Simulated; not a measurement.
# Light absorbed by a sheet of SnS₂

A sheet of SnS₂, a = 3.786 Å in the plane. Its cell was built from a single layer of GeS₂, with all Ge replaced by Sn. The program computed the response with PBEsol, from independent transitions between the bands, on a mesh of 12 × 12 × 1 k-points, with Gaussian lines of 0.17 eV full width. The curve is for a free sheet in a vacuum, with light falling on it at a right angle.

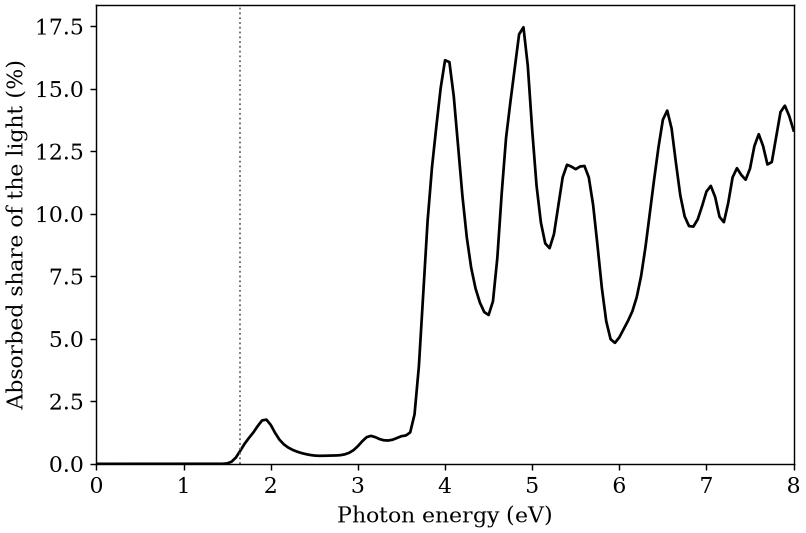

The dotted line marks the smallest vertical gap on the mesh, 1.64 eV. In the range drawn absorption is strongest at 4.9 eV, where the sheet takes up 17.5 % of the light. The first maximum lies at 1.9 eV with 1.8 %. At 3 eV it absorbs 0.7 %.

The attraction between electron and hole, which binds excitons especially strongly in sheets, is left out. Local fields are left out too. The smallest gap of all, 1.38 eV on the mesh, is indirect; the weak absorption that sets in there needs phonons and is missing here. PBEsol as a rule gives too small a gap, which the missing attraction, strong in sheets, offsets in part. Spin–orbit coupling, sizeable for Sn, isn't included. Whether the sheet is stable in this form isn't tested.

The run (SCF and optical response, PBEsol, SnS2, 3 atoms, k-mesh 7×7×1, cutoff 420 eV, dense mesh 12×12×1) took 10 s on 4 threads of Intel Xeon 6975P-C (Granite Rapids), shared host.
